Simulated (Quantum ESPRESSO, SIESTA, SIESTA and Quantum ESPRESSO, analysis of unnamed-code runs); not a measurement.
# V_H in AlH3 (R-3c): how far do the levels depend on the basis, the mesh and the program? (SIESTA and Quantum ESPRESSO)

Question: at which Fermi levels does V_H in AlH3 (R-3c) change its charge, and how much of the answer depends on the basis, the mesh and the program? The model is a cell of 64 host atoms with 1 H taken out.

Main program and level: SIESTA and Quantum ESPRESSO; SIESTA numerical-orbital DFT, PBEsol, DZP basis, PseudoDojo 0.4.1 potentials converted to PSML; charged supercells in a uniform background, point-charge correction with alignment at far sites.

## (1) Starting point

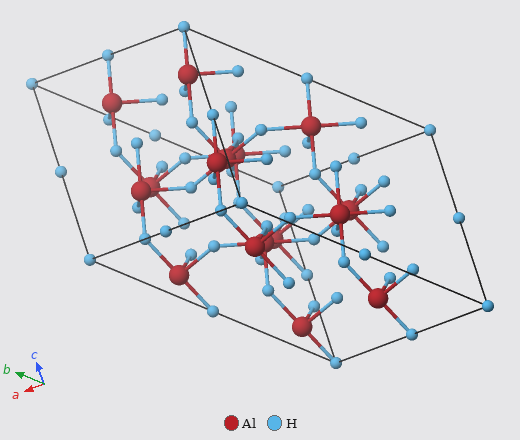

The cell as given, from a free direction (aluminium red, hydrogen blue). Bonds to atoms that aren't drawn are left out. Some periodic images of atoms are drawn too.

The cell holds 63 atoms: 16 Al and 47 H. Its edges and angles: a = 9.377 Å, b = 9.377 Å, c = 9.377 Å, α = 55.4°, β = 55.4°, γ = 55.4°. It derives from AlH3 (space group R-3c). Nearest the centre at fractional (0.375, 0.546, 0.704): Al25 at 1.74 Å, Al57 at 1.74 Å, H30 at 2.44 Å, H23 at 2.44 Å, H28 at 2.44 Å, H13 at 2.44 Å, H14 at 2.48 Å, H45 at 2.48 Å.

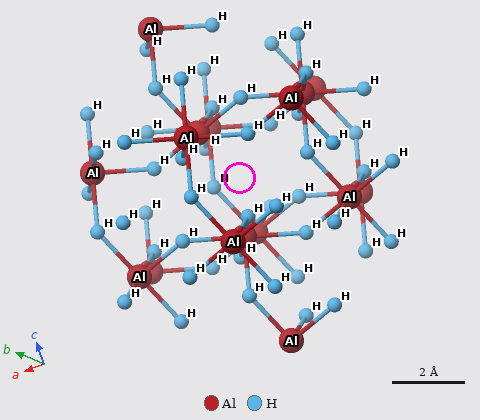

The atoms within 5 Å of the centre. A ring marks the centre wherever it is empty. Bonds to atoms that aren't drawn are left out.

Structure file:

```xyz
63
Lattice="4.3559 2.5149 7.9138 -4.3559 2.5149 7.9138 0.0000 -5.0297 7.9138" Properties=species:S:1:pos:R:3 pbc="T T T"
Al    0.0000    0.0000    5.9354
Al    0.0000    0.0000    0.0000
H    -0.7437    1.2267    4.9462
H     1.4342    0.0307    4.9462
H     0.6905    1.2574    6.9246
H    -1.4342   -0.0307    6.9246
H     0.7437   -1.2267    6.9246
H    -0.6905   -1.2574    4.9462
Al    0.0000   -2.5149    9.8923
Al    0.0000   -2.5149    3.9569
H    -0.7437   -1.2882    8.9031
H     1.4342   -2.4841    8.9031
H     0.6905   -1.2574   10.8815
H    -1.4342   -2.5456   10.8815
H     0.7437   -3.7416   10.8815
H    -0.6905   -3.7723    8.9031
Al   -2.1779    1.2574    9.8923
Al   -2.1779    1.2574    3.9569
H    -2.9217    2.4841    8.9031
H    -0.7437    1.2882    8.9031
H    -1.4874    2.5149   10.8815
H    -3.6122    1.2267   10.8815
H    -1.4342    0.0307   10.8815
H    -2.8684    0.0000    8.9031
Al   -2.1779   -1.2574   13.8492
Al   -2.1779   -1.2574    7.9138
H    -2.9217   -0.0307   12.8600
H    -1.4874    0.0000   14.8385
H    -3.6122   -1.2882   14.8385
H    -1.4342   -2.4841   14.8385
H    -2.8684   -2.5149   12.8600
Al    2.1779    1.2574    9.8923
Al    2.1779    1.2574    3.9569
H     1.4342    2.4841    8.9031
H     3.6122    1.2882    8.9031
H     2.8684    2.5149   10.8815
H     0.7437    1.2267   10.8815
H     2.9217    0.0307   10.8815
H     1.4874    0.0000    8.9031
Al    2.1779   -1.2574   13.8492
Al    2.1779   -1.2574    7.9138
H     1.4342   -0.0307   12.8600
H     3.6122   -1.2267   12.8600
H     2.8684    0.0000   14.8385
H     0.7437   -1.2882   14.8385
H     2.9217   -2.4841   14.8385
H     1.4874   -2.5149   12.8600
Al    0.0000    2.5149   13.8492
Al    0.0000    2.5149    7.9138
H    -0.7437    3.7416   12.8600
H     1.4342    2.5456   12.8600
H     0.6905    3.7723   14.8385
H    -1.4342    2.4841   14.8385
H     0.7437    1.2882   14.8385
H    -0.6905    1.2574   12.8600
Al    0.0000    0.0000   17.8061
Al    0.0000    0.0000   11.8708
H    -0.7437    1.2267   16.8169
H     1.4342    0.0307   16.8169
H     0.6905    1.2574   18.7954
H    -1.4342   -0.0307   18.7954
H     0.7437   -1.2267   18.7954
H    -0.6905   -1.2574   16.8169
```

The host's dielectric constants go in as inputs: (4.96, 4.96, 5.16) for the electrons alone, (11.38, 11.38, 14.13) with the ions, from a response run on this crystal (DFPT, PBEsol, Quantum ESPRESSO) at that run's own cell.

The cell's shortest repeat is 8.7 Å.

The primitive cell was relaxed at this level beforehand, to 65.02 Å³.

The defect-free supercell was relaxed beforehand, from displaced atoms: they ended at most 0.03 Å from the sites they started about, so the symmetric structure holds.

## (2) Band edges

Levels are counted from the valence top, which comes from the unit cell, dense mesh; the energy of the host comes from the defect-free supercell at the defects' own k-points, so that the host's part of the sampling error cancels.

File host.fdf:

```
SystemName                      AlH3
SystemLabel                     host
NumberOfSpecies                 2
NumberOfAtoms                   8
%block ChemicalSpeciesLabel
  1   13 Al
  2    1 H
%endblock ChemicalSpeciesLabel
LatticeConstant                 1.0 Ang
%block LatticeVectors
     2.177941000     1.257435000     3.956921000
    -2.177941000     1.257435000     3.956921000
     0.000000000    -2.514870000     3.956920000
%endblock LatticeVectors
AtomicCoordinatesFormat         Fractional
%block AtomicCoordinatesAndAtomicSpecies
     0.500000000     0.500000000     0.500000000  1
     0.000000000     0.000000000     0.000000000  1
     0.408521632     0.750000120     0.091478208  2
     0.749999880     0.091478368     0.408521792  2
     0.908521699     0.591478216     0.249999958  2
     0.250000120     0.908521632     0.591478208  2
     0.591478368     0.249999880     0.908521792  2
     0.091478216     0.408521699     0.749999958  2
%endblock AtomicCoordinatesAndAtomicSpecies
%block kgrid.MonkhorstPack
   10   0   0  0.00
    0  10   0  0.00
    0   0  10  0.00
%endblock kgrid.MonkhorstPack
XC.Functional                   GGA
XC.Authors                      PBEsol
PAO.BasisSize                   DZP
PAO.EnergyShift                 0.005 Ry
Mesh.Cutoff                     300 Ry
OccupationFunction              FD
ElectronicTemperature           0.01 eV
MaxSCFIterations                150
SCF.MustConverge                true
SCF.Mixer.Method                Pulay
SCF.Mixer.Weight                0.2
SCF.Mixer.History               10
SCF.DM.Tolerance                1.0e-4
SCF.H.Tolerance                 1.0e-3 eV
WriteForces                     true
Charge.Mulliken                 end
```

Run with:

```console
OMP_NUM_THREADS=1 siesta host.fdf > host.out
```

The program printed:

```text
Version         : 5.4.2

                           ***********************
                           *  WELCOME TO SIESTA  *
                           ***********************

[...]
reinit: Reading from file host.fdf

reinit: -----------------------------------------------------------------------
reinit: System Name: AlH3
reinit: -----------------------------------------------------------------------
reinit: System Label: host
reinit: -----------------------------------------------------------------------

initatom: Reading input for the pseudopotentials and atomic orbitals ----------
Species number:   1 Atomic number:   13 Label: Al
Species number:   2 Atomic number:    1 Label: H

[... pseudopotential checks and orbital generation ...]

prinput: Basis input

PAO.BasisType split

%block ChemicalSpeciesLabel
    1   13 Al                      # Species index, atomic number, species label
    2    1 H                       # Species index, atomic number, species label
%endblock ChemicalSpeciesLabel

%block PAO.Basis                 # Define Basis set
# WARNING: This information might be incomplete!
[...]
siesta:  Band Struct. =    -132.432751
siesta:       Kinetic =     136.264100
siesta:       Hartree =      18.918774
siesta:         Exch. =    -101.352230
siesta:         Corr. =     -13.460266
siesta:   Exch.-corr. =    -114.812497
siesta:  Ion-electron =    -174.342980
siesta:       Ion-ion =     -85.558516
siesta:         Total =    -219.531118
siesta:         Fermi =      -6.663303
[...]
siesta: Stress tensor (static) (eV/Ang**3):
siesta:     0.000470    0.000000   -0.000000
siesta:     0.000000    0.000471    0.000000
siesta:    -0.000000    0.000000    0.000412
[...]
siesta: Cell volume =         65.018994 Ang**3
[...]
siesta: Pressure (static):
siesta:                Solid            Molecule  Units
siesta:          -0.00000491         -0.00000460  Ry/Bohr**3
siesta:          -0.00045117         -0.00042200  eV/Ang**3
siesta:          -0.72284970         -0.67612506  kBar
[...]
mulliken: Qtot =       12.000

Mulliken Atomic Populations:
Atom #   charge [q] valence [e]  Species
     1     0.219077    2.780923  Al
     2     0.219077    2.780923  Al
     3    -0.073025    1.073025  H
     4    -0.073025    1.073025  H
     5    -0.073026    1.073026  H
     6    -0.073025    1.073025  H
     7    -0.073026    1.073026  H
     8    -0.073026    1.073026  H
 Total    -0.000000

Job completed
```

The job ended after 59 s (1 MPI rank of Arm Neoverse V1, shared host; peak memory 0.29 GiB).

The gap at this level is 2.14 eV.

Test of the sampling: at one point at (¼, ¼, ¼) the host's energy lies 23 meV an atom above its value on the primitive cell's dense mesh, a warning that formation energies at this sampling may be off by tenths of an eV.

[end of part 1 of 6]

[Logs are printed without paths, hosts, clocks, repeated set-up lines and the standing remarks that a program may print on its own settings, such as how far it seeks lower states.]

[Hosts, paths, dates, database ids (printed as entryN), source tags and the programs' standing remarks are cut or masked in the printed files.]

[For some hosts the program warned that the k-mesh of the response run may be too coarse for force constants and the static dielectric constant; such warnings are not shown here.]

[Charge tables in the logs are Mulliken or Hirshfeld populations, whose sizes and signs can differ; where basis functions stand at a vacancy, SIESTA counts their charge against the missing atom's valence.]

[In relaxation paths of CP2K, step 0 can be the structure after the first move, since the trajectory file begins there, and the last row can be the final structure solved once more.]

[This study's Quantum ESPRESSO runs used version 7.5.]
